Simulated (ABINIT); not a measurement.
# Beyond one shot: HgS (Cinnabar)

How far does self-consistency move the gap of HgS (Cinnabar)?

Program: ABINIT 10.8.3. Level of theory: PBE and many-body steps on it, plane waves. Results are calculated unless marked as measured.

**1. Starting point**

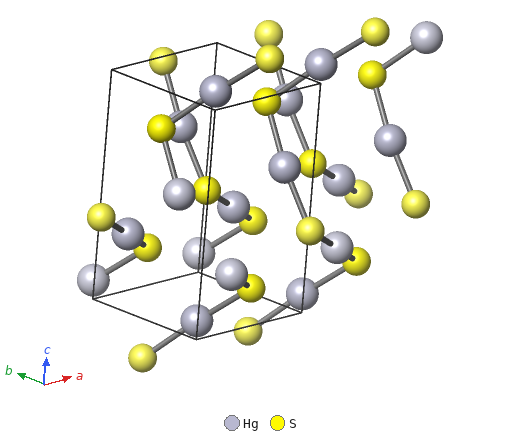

The cell as given, from a free direction (mercury light grey, sulfur yellow). 2×1×1 cells are drawn. Some periodic images of atoms are drawn too.

Structure file:

```cif
data_structure
_symmetry_space_group_name_H-M 'P3_221'
_symmetry_Int_Tables_number 154
_cell_length_a 4.1450
_cell_length_b 4.1450
_cell_length_c 9.4960
_cell_angle_alpha 90.000
_cell_angle_beta 90.000
_cell_angle_gamma 120.000
_cell_volume 141.29
loop_
_atom_site_label
_atom_site_type_symbol
_atom_site_symmetry_multiplicity
_atom_site_Wyckoff_symbol
_atom_site_fract_x
_atom_site_fract_y
_atom_site_fract_z
_atom_site_occupancy
Hg1 Hg 3 a 0.71980 0.00000 0.66667 1
S1 S 3 b 0.48890 0.00000 0.16667 1
```

The cell and positions come from the Crystallography Open Database and are kept as given unless a step says otherwise. Spin-orbit coupling is left out unless a step names it.

**2. Empty states on the mesh, 3×3×2 mesh, 311 bands**

This step: ABINIT 10.8.3; DFT, PBE, plane waves, norm-conserving pseudopotentials.

The sums over transitions need many empty states on a uniform mesh; this step solves for them.

run.abi

```
acell 3*1.0 Angstrom
rprim 
  4.145000000008 -0.000000000002 0.000000000000
  -2.072500000002 3.589675298694 0.000000000000
  0.000000000000 0.000000000000 9.496000000000
ntypat 2
znucl 80 16
natom 6
typat 1 1 1 2 2 2
xred 
  0.719800000000 0.000000000000 0.666666666667
  0.000000000000 0.719800000000 0.333333333333
  0.280200000000 0.280200000000 0.000000000000
  0.488900000000 0.000000000000 0.166666666667
  0.000000000000 0.488900000000 0.833333333333
  0.511100000000 0.511100000000 0.500000000000
pp_dirpath "pseudos"
pseudos "Hg.upf, S.upf"
ecut 29
ngkpt 3 3 2
nshiftk 1
shiftk 0 0 0
kptopt 1
chksymbreak 0
irdden 1
istwfk *1
nband 311
prtvol 0
optdriver 6
gwr_task "HDIAGO"
paral_kgb 0
occopt 1
indata_prefix "in"
outdata_prefix "out"
tmpdata_prefix "tmp"
```

On the command line:

```bash
> OMP_NUM_THREADS=1 mpirun -n 16 abinit run.abi > log
```

Log:

```text
.Version 10.8.3 of ABINIT. v10.8.2 released Aug 2026.

 Symmetries : space group P3_2 2 1 (#154); Bravais hP (primitive hexag.)
[... echo of the input left out ...]
== DATASET  1 ==================================================================
-   mpi_nproc: 16, omp_nthreads: 1 (-1 if OMP is not activated)

--- !DatasetInfo
iteration_state: {dtset: 1, }
dimensions: {natom: 6, nkpt: 6, mband: 311, nsppol: 1, nspinor: 1, nspden: 1, mpw: 7195, }
cutoff_energies: {ecut:  29.0, pawecutdg:  -1.0, }
[...]
Direct band gap semiconductor
 Fundamental gap:     1.441 (eV)
   VBM:     5.528 (eV) at k: [ 0.0000E+00,  0.0000E+00,  0.0000E+00]
   CBM:     6.969 (eV) at k: [ 0.0000E+00,  0.0000E+00,  0.0000E+00]
 Direct gap:         1.441 (eV) at k: [ 0.0000E+00,  0.0000E+00,  0.0000E+00]

== END DATASET(S) ==============================================================
================================================================================

 -outvars: echo values of variables after computation  --------
           etotal      0.0000000000E+00
            nband         311
             nkpt           6
          spgroup         154
 [... the other variables as echoed above ...]

 Calculation completed.
```

Wall time 4.5 min (16 MPI ranks of Arm Neoverse N1, shared host); peak memory 31 GiB.

This step gave:

```
gap                                                           : 1.441 eV
k of the valence top                                          : 0, 0, 0
k of the conduction bottom                                    : 0, 0, 0
least direct gap                                              : 1.441 eV
k points computed                                             : 6
lowest point of the top converged band, above the valence top : 78.8439 eV
```

On this mesh the gap is 1.441 eV.

The density comes from a self-consistent run that is not shown.

**3. Screening, 3×3×2 mesh, 303 bands, screening to 130.6 eV**

The RPA dielectric matrix is built and inverted for each q.

This step: RPA screening on PBE, plane waves, norm-conserving pseudopotentials.

Edit run.abi of step 2 so:

```diff
@@ -24,10 +24,11 @@
 chksymbreak 0
-irdden 1
 istwfk *1
-nband 311
-prtvol 0
-optdriver 6
-gwr_task "HDIAGO"
-paral_kgb 0
 occopt 1
+irdwfk 1
+optdriver 3
+nband 303
+ecuteps 4.8
+inclvkb 2
+awtr 1
+symchi 1
 indata_prefix "in"
```

Log:

```text
.Version 10.8.3 of ABINIT. v10.8.2 released Aug 2026.

 Symmetries : space group P3_2 2 1 (#154); Bravais hP (primitive hexag.)
[... echo of the input left out ...]
== DATASET  1 ==================================================================
-   mpi_nproc: 16, omp_nthreads: 1 (-1 if OMP is not activated)

--- !DatasetInfo
iteration_state: {dtset: 1, }
dimensions: {natom: 6, nkpt: 6, mband: 303, nsppol: 1, nspinor: 1, nspden: 1, mpw: 7195, }
cutoff_energies: {ecut:  29.0, pawecutdg:  -1.0, }
electrons: {nelect:   7.80000000E+01, charge:   0.00000000E+00, occopt:   1.00000000E+00, tsmear:   1.00000000E-02, }

 SCREENING: Calculation of the susceptibility and dielectric matrices

 Based on a program developped by R.W. Godby, V. Olevano, G. Onida, and L. Reining.
 Incorporated in ABINIT by V. Olevano, G.-M. Rignanese, and M. Torrent.
.Using double precision arithmetic ; gwpc =  8

[... cell and pseudopotentials left out ...]
--------------------------------------------------------------------------------

 ==== K-mesh for the wavefunctions ====
 Number of points in the irreducible wedge :     6
[... list of points left out ...]
 Together with  6 symmetry operations and time-reversal symmetry
 yields    18 points in the full Brillouin Zone.

 ==== Q-mesh for the screening function ====
 Number of points in the irreducible wedge :     6
[... list of points left out ...]
 Together with  6 symmetry operations and time-reversal symmetry
 yields    18 points in the full Brillouin Zone.

 setmesh: FFT mesh size selected  =    27x   27x   72
          total number of points  =        52488

 vcoul_init : cutoff-mode = AUXILIARY_FUNCTION
 q-points for optical limit:   1
     1)      0.000010    0.000020    0.000030

- screening: taking advantage of time-reversal symmetry
- Maximum band index for partially occupied states nbvw = 39
- Remaining bands to be divided among processors   nbcw = 264
- Number of bands treated by each node ~16

 Number of electrons calculated from density =   78.0000; Expected =   78.0000
 average of density, n =  0.081805
 r_s =    1.4290
 omega_plasma =   27.5895 [eV]

 calculating chi0 at frequencies [eV] :
  1    0.000000E+00    0.000000E+00
  2    0.000000E+00    2.758954E+01

--------------------------------------------------------------------------------
  q-point number  1        q = ( 0.000000, 0.000000, 0.000000) [r.l.u.]
--------------------------------------------------------------------------------
[... chi0 elements left out ...]
 For q-point:  0.000010 0.000020 0.000030
  dielectric constant =   8.5266
  dielectric constant without local fields =   9.9089

  Average fulfillment of the sum rule on Im[epsilon] for q-point    1 :     80.50  [%]
[... wings left out ...]
  q-point number  2        q = ( 0.333333, 0.000000, 0.000000) [r.l.u.]
--------------------------------------------------------------------------------
[... chi0 elements left out ...]
  Average fulfillment of the sum rule on Im[epsilon] for q-point    2 :     81.67  [%]

 [... 4 further q-points ...]
```

Wall time 4.6 min (16 MPI ranks); peak memory 7.3 GiB; 71 min of CPU time.

Numbers from this step:

```yaml
eps_infinity_with_local_fields_on_this_mesh_along_the_program_s_q_direction: 8.527
the_same_without_local_fields: 9.909
plasma_frequency: 27.59 eV
plane_waves_in_the_screening_matrix: 473
```

Local fields lower ε∞ by 14 %. On a Γ-centred mesh this coarse the value itself is usually too large, while a short band sum pulls it down.

**4. G0W0**

The self-energy is evaluated for the states that the input lists, and the levels follow from it, in one-shot runs by the linearised quasiparticle equation.

This step: G0W0 on PBE, plane waves, norm-conserving pseudopotentials.

Edit run.abi of step 3 so:

```diff
@@ -27,8 +27,15 @@
 irdwfk 1
-optdriver 3
+optdriver 4
 nband 303
+gwcalctyp 0
+ecutsigx 29
+symsigma 1
+nkptgw 1
+kptgw 
+  0.0000000000 0.0000000000 0.0000000000
+bdgw 
+  38 42
 ecuteps 4.8
-inclvkb 2
-awtr 1
-symchi 1
+irdscr 1
+ppmodel 1
 indata_prefix "in"
```

Log:

```text
.Version 10.8.3 of ABINIT. v10.8.2 released Aug 2026.

 Symmetries : space group P3_2 2 1 (#154); Bravais hP (primitive hexag.)
[... echo of the input left out ...]
== DATASET  1 ==================================================================
-   mpi_nproc: 16, omp_nthreads: 1 (-1 if OMP is not activated)

--- !DatasetInfo
iteration_state: {dtset: 1, }
dimensions: {natom: 6, nkpt: 6, mband: 303, nsppol: 1, nspinor: 1, nspden: 1, mpw: 7195, }
cutoff_energies: {ecut:  29.0, pawecutdg:  -1.0, }
electrons: {nelect:   7.80000000E+01, charge:   0.00000000E+00, occopt:   1.00000000E+00, tsmear:   1.00000000E-02, }

 SIGMA: Calculation of the GW corrections

 Based on a program developped by R.W. Godby, V. Olevano, G. Onida, and L. Reining.
 Incorporated in ABINIT by V. Olevano, G.-M. Rignanese, and M. Torrent.
.Using double precision arithmetic ; gwpc =  8

[... cell and pseudopotentials left out ...]
--------------------------------------------------------------------------------

 ==== K-mesh for the wavefunctions ====
 Number of points in the irreducible wedge :     6
[... list of points left out ...]
 Together with  6 symmetry operations and time-reversal symmetry
 yields    18 points in the full Brillouin Zone.

 ==== Q-mesh for screening function ====
 Number of points in the irreducible wedge :     6
[... list of points left out ...]
 Together with  6 symmetry operations and time-reversal symmetry
 yields    18 points in the full Brillouin Zone.

 vcoul_init : cutoff-mode = AUXILIARY_FUNCTION
 q-points for optical limit:   1
     1)      0.000010    0.000020    0.000030
 setmesh: FFT mesh size selected  =    36x   36x   90
          total number of points  =       116640

 Number of electrons calculated from density =   78.0000; Expected =   78.0000
 average of density, n =  0.081805
 r_s =    1.4290
 omega_plasma =   27.5895 [eV]

 === KS Band Gaps ===
  >>>> For spin  1
   Minimum direct gap =   1.4408 [eV], located at k-point      :   0.0000  0.0000  0.0000
   Fundamental gap    =   1.4408 [eV], Top of valence bands at :   0.0000  0.0000  0.0000
                                       Bottom of conduction at :   0.0000  0.0000  0.0000
 SIGMA fundamental parameters:
 PLASMON POLE MODEL  1
 number of plane-waves for SigmaX                 7195
 number of plane-waves for SigmaC and W            473
 number of plane-waves for wavefunctions          7195
 number of bands                                   303
 number of independent spin polarizations            1
 number of spinorial components                      1
 number of k-points in IBZ                           6
 number of q-points in IBZ                           6
 number of symmetry operations                       6
 number of k-points in BZ                           18
 number of q-points in BZ                           18
 number of frequencies for dSigma/dE                 9
 frequency step for dSigma/dE [eV]                0.25
 number of omega for Sigma on real axis              0
 max omega for Sigma on real axis  [eV]           0.00
 zcut for avoiding poles [eV]                     0.10

 EPSILON^-1 parameters (SCR file):
 dimension of the eps^-1 matrix on file            473
 dimension of the eps^-1 matrix used               473
 number of plane-waves for wavefunctions          7195
 number of bands                                   303
 number of q-points in IBZ                           6
 number of frequencies                               2
 number of real frequencies                          1
 number of imag frequencies                          1

 matrix elements of self-energy operator (all in [eV])

 Perturbative Calculation

--- !SelfEnergy_ee
iteration_state: {dtset: 1, }
kpoint     : [   0.000,    0.000,    0.000, ]
spin       : 1
KS_gap     :    1.441
QP_gap     :    2.304
Delta_QP_KS:    0.864
data: !SigmaeeData |
     Band     E0 <VxcDFT>   SigX SigC(E0)      Z dSigC/dE  Sig(E)    E-E0       E
       38   5.528 -14.925 -17.528   2.096   0.789  -0.268 -15.325  -0.400   5.128
       39   5.528 -14.925 -17.528   2.096   0.789  -0.268 -15.325  -0.400   5.128
       40   6.969 -14.971 -11.802  -2.593   0.805  -0.242 -14.507   0.464   7.433
       41   8.914 -11.785  -7.668  -3.662   0.818  -0.223 -11.413   0.372   9.286
       42   8.914 -11.785  -7.668  -3.662   0.818  -0.223 -11.413   0.372   9.286

== END DATASET(S) ==============================================================
================================================================================

 -outvars: echo values of variables after computation  --------
           etotal      0.0000000000E+00
            nband         303
             nkpt           6
          spgroup         154
 [... the other variables as echoed above ...]

 Calculation completed.
```

The job ended after 20 s (16 MPI ranks; peak memory 4.3 GiB).

Numbers from this step:

* G0W0 gap on the points computed: 2.305 eV
* starting gap on the mesh: 1.441 eV
* k of the valence top: 0, 0, 0
* k of the conduction bottom: 0, 0, 0
* Z at the valence top: 0.789
* Z at the conduction bottom: 0.805
* least direct G0W0 gap on the computed points: 2.305 eV

The gap on the mesh goes from 1.44 eV to 2.30 eV, a correction of +0.86 eV.

**5. evGW0, cycle 1**

This step: evGW0 on PBE, plane waves, norm-conserving pseudopotentials.

Edit run.abi of step 4 so:

```diff
@@ -29,10 +29,20 @@
 nband 303
-gwcalctyp 0
+gwcalctyp 10
 ecutsigx 29
 symsigma 1
-nkptgw 1
+nkptgw 6
 kptgw 
   0.0000000000 0.0000000000 0.0000000000
+  0.3333333333 0.0000000000 0.0000000000
+  0.3333333333 0.3333333333 0.0000000000
+  0.0000000000 0.0000000000 0.5000000000
+  0.3333333333 0.0000000000 0.5000000000
+  0.3333333333 0.3333333333 0.5000000000
 bdgw 
-  38 42
+  16 51
+  16 51
+  16 51
+  16 51
+  16 51
+  16 51
 ecuteps 4.8
```

Log:

```text
.Version 10.8.3 of ABINIT. v10.8.2 released Aug 2026.

 Symmetries : space group P3_2 2 1 (#154); Bravais hP (primitive hexag.)
[... echo of the input left out ...]
== DATASET  1 ==================================================================
-   mpi_nproc: 16, omp_nthreads: 1 (-1 if OMP is not activated)

--- !DatasetInfo
iteration_state: {dtset: 1, }
dimensions: {natom: 6, nkpt: 6, mband: 303, nsppol: 1, nspinor: 1, nspden: 1, mpw: 7195, }
cutoff_energies: {ecut:  29.0, pawecutdg:  -1.0, }
electrons: {nelect:   7.80000000E+01, charge:   0.00000000E+00, occopt:   1.00000000E+00, tsmear:   1.00000000E-02, }

 SIGMA: Calculation of the GW corrections

 Based on a program developped by R.W. Godby, V. Olevano, G. Onida, and L. Reining.
 Incorporated in ABINIT by V. Olevano, G.-M. Rignanese, and M. Torrent.
.Using double precision arithmetic ; gwpc =  8

[... cell and pseudopotentials left out ...]
--------------------------------------------------------------------------------

 ==== K-mesh for the wavefunctions ====
 Number of points in the irreducible wedge :     6
[... list of points left out ...]
 Together with  6 symmetry operations and time-reversal symmetry
 yields    18 points in the full Brillouin Zone.

 ==== Q-mesh for screening function ====
 Number of points in the irreducible wedge :     6
[... list of points left out ...]
 Together with  6 symmetry operations and time-reversal symmetry
 yields    18 points in the full Brillouin Zone.

 vcoul_init : cutoff-mode = AUXILIARY_FUNCTION
 q-points for optical limit:   1
     1)      0.000010    0.000020    0.000030
 setmesh: FFT mesh size selected  =    36x   36x   90
          total number of points  =       116640

 Number of electrons calculated from density =   78.0000; Expected =   78.0000
[...]
KS_gap     :    2.728
QP_gap     :    3.651
Delta_QP_KS:    0.924
data: !SigmaeeData |
     Band     E_DFT   <VxcDFT>   E(N-1)  <Hhartree>   SigX  SigC[E(N-1)]    Z     dSigC/dE  Sig[E(N)]  DeltaE  E(N)_pert E(N)_diago
[...]
--- !SelfEnergy_ee
iteration_state: {dtset: 1, }
kpoint     : [   0.333,    0.333,    0.500, ]
spin       : 1
KS_gap     :    3.319
QP_gap     :    4.212
Delta_QP_KS:    0.892
data: !SigmaeeData |
     Band     E_DFT   <VxcDFT>   E(N-1)  <Hhartree>   SigX  SigC[E(N-1)]    Z     dSigC/dE  Sig[E(N)]  DeltaE  E(N)_pert E(N)_diago
[...]
50    15.013   -10.447    15.013    25.459    -5.065    -4.883     0.806    -0.241   -10.045     0.402    15.415    15.512
       51    15.013   -10.447    15.013    25.459    -5.065    -4.883     0.806    -0.241   -10.045     0.402    15.415    15.512

 New Fermi energy :        2.309001E-01 Ha ,    6.283111E+00 eV

 === QP Band Gaps ===
  >>>> For spin  1
   Minimum direct gap =   2.5233 [eV], located at k-point      :   0.0000  0.0000  0.0000
   Fundamental gap    =   2.5233 [eV], Top of valence bands at :   0.0000  0.0000  0.0000
                                       Bottom of conduction at :   0.0000  0.0000  0.0000

 writing QP data on file : out_QPS

 Convergence of QP corrections
 >>>>> For spin  1 <<<<<
.  kptgw no:  1; Maximum DeltaE = (   0.000   0.000) for band index: 10
.  kptgw no:  2; Maximum DeltaE = (   0.456  -0.000) for band index: 11
.  kptgw no:  3; Maximum DeltaE = (   0.449   0.000) for band index: 11
.  kptgw no:  4; Maximum DeltaE = (  -0.677  -0.000) for band index: 28
.  kptgw no:  5; Maximum DeltaE = (   0.500   0.000) for band index: 10
.  kptgw no:  6; Maximum DeltaE = (   0.527   0.000) for band index: 11

== END DATASET(S) ==============================================================
================================================================================

 -outvars: echo values of variables after computation  --------
           etotal      0.0000000000E+00
            nband         303
             nkpt           6
          spgroup         154
 [... the other variables as echoed above ...]

 Calculation completed.
```

The job ended after 14 min (16 MPI ranks; peak memory 11 GiB).

This step gave:

| Item | Value |
| --- | --- |
| quasiparticle gap on the mesh | 2.524 eV |
| gap of the density functional on the mesh | 1.441 eV |
| k of the valence top | 0, 0, 0 |
| k of the conduction bottom | 0, 0, 0 |
| Z at the valence top | 0.789 |
| Z at the conduction bottom | 0.805 |
| least direct quasiparticle gap on the computed points | 2.524 eV |

Against G0W0 in ABINIT (3×3×2 mesh, 303 bands, screening to 130.6 eV, Godby-Needs plasmon pole), the gap moves by +0.219 eV. This first cycle still uses the starting levels; it takes the full correction, at all points of the mesh, and its linearised value is 2.305 eV.

**6. evGW0, cycle 2**

The corrected levels of the last cycle go back in.

Edit run.abi of step 5 so:

```diff
@@ -50,2 +50,3 @@
 ppmodel 1
+irdqps 1
 indata_prefix "in"
```

Log:

```text
.Version 10.8.3 of ABINIT. v10.8.2 released Aug 2026.

 Symmetries : space group P3_2 2 1 (#154); Bravais hP (primitive hexag.)
[... echo of the input left out ...]
== DATASET  1 ==================================================================
-   mpi_nproc: 16, omp_nthreads: 1 (-1 if OMP is not activated)

--- !DatasetInfo
iteration_state: {dtset: 1, }
dimensions: {natom: 6, nkpt: 6, mband: 303, nsppol: 1, nspinor: 1, nspden: 1, mpw: 7195, }
cutoff_energies: {ecut:  29.0, pawecutdg:  -1.0, }
[...]
.  kptgw no:  4; Maximum DeltaE = (   0.026   0.000) for band index: 28
.  kptgw no:  5; Maximum DeltaE = (   0.009  -0.002) for band index: 25
.  kptgw no:  6; Maximum DeltaE = (  -0.068   0.000) for band index:  5

== END DATASET(S) ==============================================================
================================================================================

 -outvars: echo values of variables after computation  --------
           etotal      0.0000000000E+00
            nband         303
             nkpt           6
          spgroup         154
 [... the other variables as echoed above ...]

 Calculation completed.
```

Elapsed: 13 min, on 16 MPI ranks; peak memory 11 GiB.

Numbers from this step:

```yaml
quasiparticle_gap_on_the_mesh: 2.382 eV
gap_of_the_density_functional_on_the_mesh: 1.441 eV
k_of_the_valence_top: 0, 0, 0
k_of_the_conduction_bottom: 0, 0, 0
least_direct_quasiparticle_gap_on_the_computed_points: 2.382 eV
```

Against the cycle before, the gap moves by −0.142 eV.

(Continued in part 2 of 3.)

[Paths, hosts, dates, memory and timing lines, banners, echoed tables and standing remarks are left out of the program output.]

[Logs are printed without paths, hosts, clocks, repeated set-up lines and the standing remarks that a program may print on its own settings, such as how far it seeks lower states.]

[Runs of the session that timed out or met a known fault of the program may be left out.]

[Hosts, paths, dates, database ids (printed as entryN), source tags and the programs' standing remarks are cut or masked in the printed files.]

[G0W0 gaps are taken among the corrected bands and points alone; a level outside them can change the order at an edge.]

[Where the unnamed code stands beside ABINIT at settings called matched, ABINIT's density can come from a denser mesh and the files from another edition; pairs whose starting gaps differed by over 0.03 eV were left out, so agreement reads better than it is.]
